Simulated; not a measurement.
**Geometry relaxation, with input and output: Hf8O19 (part 6 of 6)**

Continued. System: Hf8O19 (slab, 27 atoms in the cell). Method: DFT PBE+D3(BJ), scalar-relativistic, plane waves, PAW, no spin polarisation; cutoff 420 eV, 3×3×1 k-mesh, Gaussian smearing of 0.05 eV. The structure derives from an entry of the Crystallography Open Database. The input holds or restrains some coordinates. It belongs to a series of runs on one base structure; here: 1 O3 a cell, donor, over a bridge O-Hf site.

Trajectory as extended XYZ, continued
```
27
Lattice="5.1261 0.0000 0.0000 0.0000 5.2022 0.0000 0.0000 0.0000 29.9563" Properties=species:S:1:pos:R:3:forces:R:3 step=33 energy=-136585.49326
O     3.2540    1.2585    8.0000   -0.2548   0.2041   1.2795
O     2.7483    3.9437    8.2180    1.4475   0.1753   0.7842
O     0.9393    1.7470    8.9365   -0.6244   0.3070  -0.0790
Hf    4.3290    2.8219    9.1985   -1.2453  -1.1326  -0.5513
Hf    2.1113    0.2208    9.6359    0.5262   0.1958  -2.2822
O     0.3749    4.3481    9.8980   -0.2479  -0.0858  -0.1193
O     3.6921    1.3426   10.6164    0.2628   0.4818   0.3579
O     3.1863    3.8596   10.8345    0.2381  -0.2019   0.8534
O     1.3774    0.8541   11.5529   -0.0763   0.1292   0.4223
Hf    4.7671    4.9814   11.8150    0.0315   0.2157  -0.2759
Hf    2.5494    2.3803   12.2523    0.1070  -0.2789  -0.3405
O     0.8130    3.4552   12.5144   -0.0654   0.0667   0.3966
O     4.1120    1.2527   13.2377    0.0048   0.0079  -0.0858
O     3.6346    3.9365   13.5556    0.0185  -0.0362  -0.1324
O     1.7801    1.7049   14.1537    0.0257   0.0123  -0.0837
Hf    0.1180    2.8465   14.4619   -0.0358  -0.0201   0.1393
Hf    2.9939    0.2560   14.8849   -0.0179   0.0159   0.1791
O     1.2946    4.3107   15.2537   -0.0128  -0.0072  -0.0534
O     4.4902    1.4221   15.8143    0.0389  -0.0741  -0.0630
O     4.1081    3.9412   16.3220   -0.0382   0.0548  -0.1143
O     2.1276    1.0340   16.7719    0.0449  -0.0937   0.0104
Hf    0.5849    5.0241   17.2073   -0.0517  -0.0190   0.0291
Hf    3.3906    2.3830   17.4874   -0.0297   0.1229  -0.0147
O     1.7683    3.5787   17.9895    0.0155  -0.0053   0.0047
O    -0.4998    6.3000   18.3920    0.0717  -0.0654   0.0982
O     0.0397    4.0546   19.4038    0.1818   0.2864  -0.2747
O    -0.8369    3.1738   19.5416   -0.3154  -0.2558  -0.0852
27
Lattice="5.1261 0.0000 0.0000 0.0000 5.2022 0.0000 0.0000 0.0000 29.9563" Properties=species:S:1:pos:R:3:forces:R:3 step=34 energy=-136585.53205
O     3.2540    1.2585    8.0000   -0.2665   0.1896   1.2357
O     2.7483    3.9437    8.2180    1.4408   0.1718   0.7389
O     0.9393    1.7470    8.9365   -0.6181   0.3161  -0.1095
Hf    4.3290    2.8219    9.1985   -1.2729  -1.0798  -0.4123
Hf    2.1113    0.2208    9.6359    0.5555   0.1508  -2.0923
O     0.3749    4.3481    9.8980   -0.2263  -0.1158  -0.2306
O     3.6921    1.3426   10.6164    0.2581   0.4967   0.2034
O     3.1863    3.8596   10.8345    0.2294  -0.1764   0.6751
O     1.3774    0.8541   11.5529   -0.0803   0.0833   0.3000
Hf    4.7671    4.9814   11.8150    0.0160   0.1199  -0.1906
Hf    2.5494    2.3803   12.2523    0.0946  -0.1938  -0.3778
O     0.8130    3.4552   12.5144   -0.0481   0.0586   0.3440
O     4.1102    1.2504   13.2197    0.0167  -0.0013   0.1209
O     3.6363    3.9306   13.5264   -0.0245   0.0414   0.0908
O     1.7810    1.7013   14.1392    0.0079  -0.0060   0.1163
Hf    0.1101    2.8350   14.4607   -0.0213   0.0787  -0.2267
Hf    2.9889    0.2471   14.8831   -0.0528  -0.1306  -0.1755
O     1.2856    4.3029   15.2299    0.0689   0.0322   0.0281
O     4.5011    1.3959   15.7954    0.0441   0.0771   0.1185
O     4.0940    3.9418   16.2683   -0.0387  -0.1847  -0.0105
O     2.1399    1.0007   16.7681    0.0798   0.0514   0.0214
Hf    0.5720    5.0125   17.1846   -0.0074   0.0806  -0.1265
Hf    3.3904    2.3857   17.4576   -0.1052  -0.0820  -0.0043
O     1.7675    3.5704   17.9595    0.0941  -0.0986  -0.1214
O    -0.4909    6.2972   18.3878   -0.0511   0.0609  -0.1322
O    -0.0344    4.0875   19.2265   -0.1368  -0.0910   0.1366
O    -0.9067    3.1882   19.4163    0.0449   0.1515   0.0798
27
Lattice="5.1261 0.0000 0.0000 0.0000 5.2022 0.0000 0.0000 0.0000 29.9563" Properties=species:S:1:pos:R:3:forces:R:3 step=35 energy=-136585.53905
O     3.2540    1.2585    8.0000   -0.2636   0.1931   1.2467
O     2.7483    3.9437    8.2180    1.4415   0.1729   0.7475
O     0.9393    1.7470    8.9365   -0.6196   0.3141  -0.0998
Hf    4.3290    2.8219    9.1985   -1.2693  -1.0894  -0.4486
Hf    2.1113    0.2208    9.6359    0.5495   0.1581  -2.1402
O     0.3749    4.3481    9.8980   -0.2324  -0.1081  -0.2020
O     3.6921    1.3426   10.6164    0.2645   0.4938   0.2449
O     3.1863    3.8596   10.8345    0.2300  -0.1792   0.6712
O     1.3774    0.8541   11.5529   -0.1017   0.0707   0.3211
Hf    4.7671    4.9814   11.8150    0.0085   0.1429  -0.3335
Hf    2.5494    2.3803   12.2523    0.0559  -0.2326  -0.4476
O     0.8130    3.4552   12.5144   -0.0893   0.0866   0.1969
O     4.1057    1.2448   13.2238   -0.0048   0.0192  -0.0979
O     3.6244    3.9295   13.5149   -0.0024  -0.0302  -0.1192
O     1.7710    1.6996   14.1367    0.0412   0.0129  -0.0290
Hf    0.0954    2.8329   14.4335   -0.0475  -0.1037   0.1141
Hf    2.9714    0.2325   14.8575   -0.0059   0.0435   0.0515
O     1.2720    4.2961   15.2001   -0.1111   0.0305   0.0010
O     4.4800    1.3975   15.7755   -0.0024  -0.2373   0.0455
O     4.0547    3.9022   16.2241    0.1332   0.2279  -0.0410
O     2.1064    0.9806   16.7322    0.0204  -0.0673   0.0691
Hf    0.5268    5.0012   17.1348    0.0090   0.0621  -0.0020
Hf    3.3378    2.3685   17.4199    0.0110   0.0308   0.0213
O     1.7136    3.5435   17.8970   -0.0484   0.0230   0.0108
O    -0.5386    6.2908   18.3337    0.0634  -0.1110   0.1204
O    -0.1082    4.0835   19.1963   -0.0698   0.0144   0.0567
O    -0.9902    3.1987   19.3932    0.0379   0.0610   0.0414
27
Lattice="5.1261 0.0000 0.0000 0.0000 5.2022 0.0000 0.0000 0.0000 29.9563" Properties=species:S:1:pos:R:3:forces:R:3 step=37 energy=-136585.55645
O     3.2540    1.2585    8.0000   -0.2642   0.1922   1.2447
O     2.7483    3.9437    8.2180    1.4408   0.1741   0.7439
O     0.9393    1.7470    8.9365   -0.6191   0.3132  -0.1029
Hf    4.3290    2.8219    9.1985   -1.2712  -1.0818  -0.4326
Hf    2.1113    0.2208    9.6359    0.5528   0.1483  -2.1247
O     0.3749    4.3481    9.8980   -0.2289  -0.1078  -0.2125
O     3.6921    1.3426   10.6164    0.2668   0.4897   0.2509
O     3.1863    3.8596   10.8345    0.2259  -0.1876   0.6594
O     1.3774    0.8541   11.5529   -0.0820   0.0857   0.3637
Hf    4.7671    4.9814   11.8150    0.0202   0.1001  -0.2361
Hf    2.5494    2.3803   12.2523    0.0465  -0.1541  -0.3602
O     0.8130    3.4552   12.5144   -0.0746   0.0155   0.2673
O     4.1118    1.2494   13.2290    0.0157   0.0015  -0.0064
O     3.6284    3.9317   13.5123   -0.0067  -0.0049   0.0064
O     1.7927    1.7185   14.1560   -0.0350   0.0198   0.0166
Hf    0.0950    2.8266   14.4489   -0.0119  -0.0299  -0.0035
Hf    2.9764    0.2295   14.8699    0.0576   0.0165   0.0083
O     1.2563    4.3233   15.1876    0.0341   0.0132   0.0235
O     4.5056    1.3718   15.8085    0.0202   0.0739  -0.0990
O     4.0748    3.9042   16.2286   -0.0458  -0.0549   0.0211
O     2.1479    0.9574   16.7707   -0.0396  -0.0256  -0.0266
Hf    0.5420    5.0101   17.1458    0.0005  -0.0621  -0.0039
Hf    3.3543    2.3772   17.4474   -0.0301   0.0553  -0.0056
O     1.6981    3.5142   17.8789    0.0391  -0.0150  -0.0351
O    -0.5230    6.2830   18.3778    0.0080   0.0017   0.0449
O    -0.1911    4.2024   19.2359   -0.0878   0.0346  -0.0208
O    -1.1072    3.3465   19.4116    0.0613  -0.0190   0.0206
27
Lattice="5.1261 0.0000 0.0000 0.0000 5.2022 0.0000 0.0000 0.0000 29.9563" Properties=species:S:1:pos:R:3:forces:R:3 step=38 energy=-136585.55920
O     3.2540    1.2585    8.0000   -0.2643   0.1920   1.2442
O     2.7483    3.9437    8.2180    1.4407   0.1739   0.7435
O     0.9393    1.7470    8.9365   -0.6189   0.3135  -0.1030
Hf    4.3290    2.8219    9.1985   -1.2711  -1.0826  -0.4327
Hf    2.1113    0.2208    9.6359    0.5527   0.1495  -2.1240
O     0.3749    4.3481    9.8980   -0.2293  -0.1078  -0.2129
O     3.6921    1.3426   10.6164    0.2651   0.4906   0.2450
O     3.1863    3.8596   10.8345    0.2260  -0.1875   0.6589
O     1.3774    0.8541   11.5529   -0.0843   0.0829   0.3569
Hf    4.7671    4.9814   11.8150    0.0200   0.0987  -0.2536
Hf    2.5494    2.3803   12.2523    0.0418  -0.1604  -0.3758
O     0.8130    3.4552   12.5144   -0.0809   0.0279   0.2544
O     4.1118    1.2492   13.2265   -0.0030   0.0003   0.0023
O     3.6263    3.9312   13.5124    0.0031   0.0023   0.0042
O     1.7885    1.7161   14.1537    0.0092  -0.0073   0.0003
Hf    0.0941    2.8254   14.4458   -0.0052   0.0043  -0.0015
Hf    2.9763    0.2304   14.8700    0.0145   0.0100  -0.0236
O     1.2583    4.3182   15.1913   -0.0065   0.0122  -0.0057
O     4.5013    1.3775   15.7998    0.0040  -0.0162   0.0375
O     4.0683    3.9023   16.2313    0.0088   0.0079  -0.0229
O     2.1363    0.9620   16.7626    0.0281   0.0110   0.0121
Hf    0.5408    5.0020   17.1418   -0.0025  -0.0723   0.0272
Hf    3.3477    2.3764   17.4464   -0.0486   0.0270   0.0106
O     1.7020    3.5153   17.8756   -0.0269   0.0032  -0.0177
O    -0.5344    6.2716   18.3817    0.0176  -0.0014  -0.0271
O    -0.2394    4.2270   19.2302    0.0198   0.0567   0.0187
O    -1.1471    3.3652   19.4143   -0.0099  -0.0284  -0.0153
27
Lattice="5.1261 0.0000 0.0000 0.0000 5.2022 0.0000 0.0000 0.0000 29.9563" Properties=species:S:1:pos:R:3:forces:R:3 step=40 energy=-136585.56246
O     3.2540    1.2585    8.0000   -0.2644   0.1919   1.2443
O     2.7483    3.9437    8.2180    1.4402   0.1748   0.7430
O     0.9393    1.7470    8.9365   -0.6187   0.3126  -0.1028
Hf    4.3290    2.8219    9.1985   -1.2711  -1.0810  -0.4310
Hf    2.1113    0.2208    9.6359    0.5537   0.1466  -2.1253
O     0.3749    4.3481    9.8980   -0.2282  -0.1070  -0.2144
O     3.6921    1.3426   10.6164    0.2656   0.4888   0.2479
O     3.1863    3.8596   10.8345    0.2231  -0.1914   0.6524
O     1.3774    0.8541   11.5529   -0.0758   0.0880   0.3802
Hf    4.7671    4.9814   11.8150    0.0241   0.0837  -0.2576
Hf    2.5494    2.3803   12.2523    0.0363  -0.1280  -0.3721
O     0.8130    3.4552   12.5144   -0.0699   0.0068   0.2279
O     4.1145    1.2503   13.2268    0.0006   0.0001  -0.0003
O     3.6269    3.9323   13.5088   -0.0004   0.0051  -0.0005
O     1.7972    1.7257   14.1611   -0.0214   0.0094  -0.0072
Hf    0.0939    2.8265   14.4455    0.0081   0.0017  -0.0161
Hf    2.9803    0.2314   14.8662   -0.0148  -0.0173   0.0172
O     1.2495    4.3318   15.1763    0.0069   0.0130   0.0015
O     4.5039    1.3785   15.8037    0.0169   0.0071  -0.0038
O     4.0655    3.9022   16.2209   -0.0108  -0.0047   0.0108
O     2.1507    0.9379   16.7711   -0.0316  -0.0181   0.0035
Hf    0.5425    4.9889   17.1364    0.0321   0.0280  -0.0428
Hf    3.3413    2.3794   17.4375   -0.0534  -0.0155   0.0032
O     1.6715    3.4765   17.8380   -0.0005   0.0109   0.0196
O    -0.5346    6.2709   18.3829    0.0127  -0.0450   0.0008
O    -0.3155    4.3145   19.2377    0.1389   0.0904   0.0005
O    -1.2356    3.4566   19.3808   -0.0979  -0.0508   0.0209
27
Lattice="5.1261 0.0000 0.0000 0.0000 5.2022 0.0000 0.0000 0.0000 29.9563" Properties=species:S:1:pos:R:3:forces:R:3 step=41 energy=-136585.56327
O     3.2540    1.2585    8.0000   -0.2640   0.1921   1.2454
O     2.7483    3.9437    8.2180    1.4402   0.1750   0.7436
O     0.9393    1.7470    8.9365   -0.6188   0.3123  -0.1021
Hf    4.3290    2.8219    9.1985   -1.2706  -1.0813  -0.4332
Hf    2.1113    0.2208    9.6359    0.5530   0.1467  -2.1287
O     0.3749    4.3481    9.8980   -0.2286  -0.1063  -0.2127
O     3.6921    1.3426   10.6164    0.2664   0.4882   0.2535
O     3.1863    3.8596   10.8345    0.2226  -0.1949   0.6517
O     1.3774    0.8541   11.5529   -0.0737   0.0915   0.3879
Hf    4.7671    4.9814   11.8150    0.0256   0.0834  -0.2615
Hf    2.5494    2.3803   12.2523    0.0236  -0.1209  -0.3668
O     0.8130    3.4552   12.5144   -0.0842   0.0061   0.2180
O     4.1148    1.2503   13.2278   -0.0072   0.0197   0.0058
O     3.6248    3.9351   13.5075    0.0122  -0.0131   0.0078
O     1.7968    1.7291   14.1631   -0.0073   0.0037   0.0015
Hf    0.0913    2.8283   14.4450    0.0182  -0.0158  -0.0214
Hf    2.9797    0.2328   14.8671   -0.0223  -0.0085  -0.0001
O     1.2448    4.3381   15.1695   -0.0162   0.0026   0.0206
O     4.5028    1.3817   15.8069    0.0012  -0.0236  -0.0023
O     4.0593    3.8989   16.2205    0.0000   0.0256   0.0081
O     2.1505    0.9312   16.7745   -0.0138  -0.0015   0.0014
Hf    0.5397    4.9855   17.1315    0.0294   0.0163  -0.0144
Hf    3.3342    2.3789   17.4412   -0.0350   0.0366   0.0068
O     1.6598    3.4683   17.8307    0.0101  -0.0108  -0.0019
O    -0.5369    6.2662   18.3856   -0.0044  -0.0342  -0.0054
O    -0.3338    4.3498   19.2425   -0.0283  -0.0768   0.0199
O    -1.2680    3.4964   19.3754    0.0730   0.0880  -0.0214
27
Lattice="5.1261 0.0000 0.0000 0.0000 5.2022 0.0000 0.0000 0.0000 29.9563" Properties=species:S:1:pos:R:3:forces:R:3 step=43 energy=-136585.56436
O     3.2540    1.2585    8.0000   -0.2637   0.1929   1.2470
O     2.7483    3.9437    8.2180    1.4406   0.1749   0.7458
O     0.9393    1.7470    8.9365   -0.6189   0.3120  -0.1012
Hf    4.3290    2.8219    9.1985   -1.2702  -1.0839  -0.4390
Hf    2.1113    0.2208    9.6359    0.5524   0.1488  -2.1361
O     0.3749    4.3481    9.8980   -0.2301  -0.1051  -0.2062
O     3.6921    1.3426   10.6164    0.2665   0.4868   0.2581
O     3.1863    3.8596   10.8345    0.2243  -0.1941   0.6611
O     1.3774    0.8541   11.5529   -0.0755   0.0917   0.3899
Hf    4.7671    4.9814   11.8150    0.0204   0.0946  -0.2552
Hf    2.5494    2.3803   12.2523    0.0336  -0.1234  -0.3678
O     0.8130    3.4552   12.5144   -0.0777   0.0109   0.2111
O     4.1144    1.2520   13.2283   -0.0040  -0.0029  -0.0099
O     3.6260    3.9349   13.5101   -0.0013  -0.0014  -0.0123
O     1.7957    1.7283   14.1623    0.0023   0.0044  -0.0133
Hf    0.0931    2.8277   14.4433   -0.0069   0.0047   0.0368
Hf    2.9793    0.2339   14.8686    0.0051  -0.0145   0.0112
O     1.2447    4.3383   15.1727   -0.0006  -0.0040   0.0008
O     4.5024    1.3835   15.8071   -0.0008   0.0030  -0.0037
O     4.0597    3.9049   16.2252   -0.0004  -0.0026   0.0050
O     2.1488    0.9383   16.7730   -0.0045  -0.0009   0.0039
Hf    0.5434    4.9896   17.1333    0.0015   0.0007  -0.0411
Hf    3.3339    2.3850   17.4433    0.0120   0.0091  -0.0152
O     1.6646    3.4716   17.8332   -0.0012  -0.0006   0.0139
O    -0.5398    6.2639   18.3837   -0.0049  -0.0045   0.0213
O    -0.3127    4.3582   19.2496   -0.0021  -0.0065  -0.0044
O    -1.2477    3.5076   19.3747    0.0026   0.0085  -0.0004
27
Lattice="5.1261 0.0000 0.0000 0.0000 5.2022 0.0000 0.0000 0.0000 29.9563" Properties=species:S:1:pos:R:3:forces:R:3 step=44 energy=-136585.56446
O     3.2540    1.2585    8.0000   -0.2637   0.1928   1.2469
O     2.7483    3.9437    8.2180    1.4405   0.1749   0.7454
O     0.9393    1.7470    8.9365   -0.6189   0.3121  -0.1013
Hf    4.3290    2.8219    9.1985   -1.2701  -1.0837  -0.4385
Hf    2.1113    0.2208    9.6359    0.5522   0.1488  -2.1354
O     0.3749    4.3481    9.8980   -0.2301  -0.1051  -0.2065
O     3.6921    1.3426   10.6164    0.2664   0.4872   0.2577
O     3.1863    3.8596   10.8345    0.2242  -0.1932   0.6597
O     1.3774    0.8541   11.5529   -0.0763   0.0906   0.3875
Hf    4.7671    4.9814   11.8150    0.0254   0.0899  -0.2627
Hf    2.5494    2.3803   12.2523    0.0280  -0.1244  -0.3782
O     0.8130    3.4552   12.5144   -0.0780   0.0083   0.2213
O     4.1139    1.2517   13.2280    0.0020  -0.0033   0.0043
O     3.6264    3.9343   13.5092   -0.0021   0.0010   0.0076
O     1.7955    1.7271   14.1612   -0.0031   0.0020   0.0034
Hf    0.0928    2.8269   14.4446    0.0011  -0.0017  -0.0069
Hf    2.9797    0.2329   14.8683    0.0001   0.0043  -0.0035
O     1.2458    4.3366   15.1726    0.0019   0.0041   0.0035
O     4.5023    1.3825   15.8072    0.0087   0.0086  -0.0071
O     4.0602    3.9050   16.2248   -0.0008  -0.0074  -0.0059
O     2.1493    0.9399   16.7723   -0.0109  -0.0069  -0.0032
Hf    0.5444    4.9902   17.1307    0.0026   0.0029   0.0080
Hf    3.3348    2.3860   17.4433   -0.0013  -0.0003   0.0095
O     1.6656    3.4732   17.8340    0.0040  -0.0045  -0.0029
O    -0.5403    6.2626   18.3843   -0.0021   0.0019   0.0010
O    -0.3112    4.3597   19.2475   -0.0080  -0.0068  -0.0016
O    -1.2472    3.5102   19.3739    0.0083   0.0078  -0.0022
```

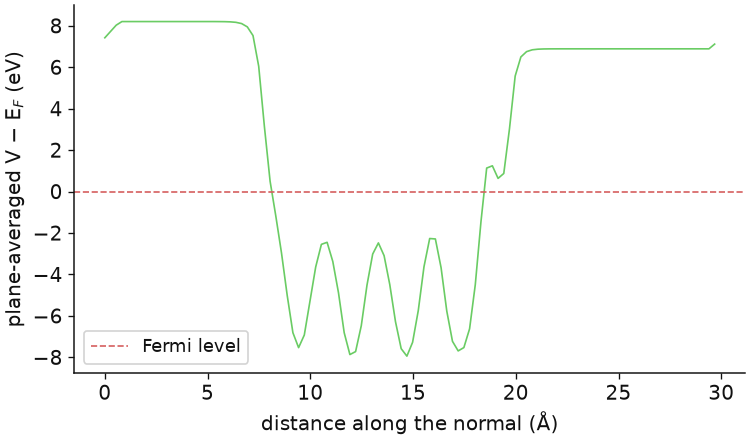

*Plane average of the electrostatic potential energy of an electron across the cell, from the Fermi level.*

The vacuum level lies 6.89 eV above the Fermi level on the upper side and 8.20 eV on the lower.

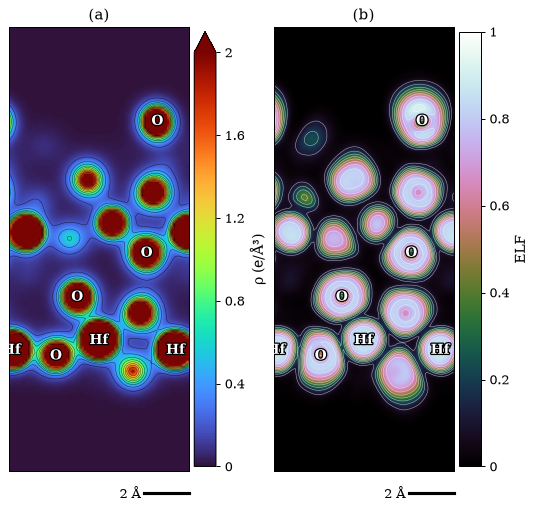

*(a) valence pseudo-density; (b) electron localisation function on the (110) plane of the calculation cell, a cut from vacuum to vacuum.*

Hf–O (2.06 Å): the density is about 0.82 e/Å³ at the midpoint; the ELF peaks at about 0.85 in the valence shell of O, 0.6 Å from its nucleus, and drops to about 0.20 between the two atoms; a polar contact without a shared pair, in a metal. Hf–O (2.06 Å): ρ at the midpoint is about 0.82 e/Å³; the ELF peaks at about 0.85 in the valence shell of O, 0.6 Å from its nucleus, and drops to about 0.20 between the two atoms; a polar contact without a shared pair, in a metal. Hf–O (2.15 Å): ρ is about 0.65 e/Å³ halfway; the ELF peaks at about 0.85 in the valence shell of O, 0.6 Å from its nucleus, and drops to about 0.15 between the two atoms (a polar contact without a shared pair, in a metal). Hf–O (2.15 Å): ρ is about 0.65 e/Å³ halfway; the ELF peaks at about 0.85 in the valence shell of O, 0.6 Å from its nucleus, and drops to about 0.15 between the two atoms; no shared pair; the contact is polar. The density dies away to nearly zero in the vacuum. The strong features right at Hf lie inside the PAW spheres (semicore, d or f shells) and say nothing about bonding. In a PAW calculation such maps are meaningful between the atoms, not at the nuclei.

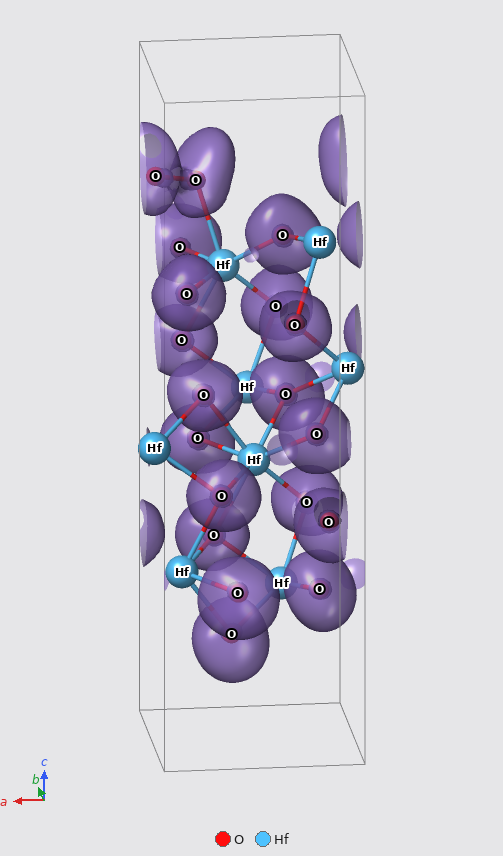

*Isosurface of the electron localisation function at 0.6 (purple), seen at an oblique angle. Core shells and regions of very low density are left out. Sticks mark near contacts.*

Along the contacts the grid gives the following. O–O (1.27 Å): the ELF peaks at about 0.75 between the atoms, which marks localised, shared-pair bonding. Hf–O (1.99 Å): the ELF peaks at about 0.80 in the valence shell of O, 0.6 Å from its nucleus, and drops to about 0.20 between the two atoms; a polar contact without a shared pair, in a metal.

Time and hardware: the PBE+D3(BJ) relaxation behind this (27 atoms in its input) needed 19 min of wall time on 4 threads of Intel Xeon 6975P-C (Granite Rapids), with a peak memory of 3.3 GiB. The command was `dft run input.yaml --threads 4 --pin off --max-ram 10240MiB --backend cpu --events-out ev --progress --plain --runs-dir out`. The host was shared with other jobs. The program was a development build.
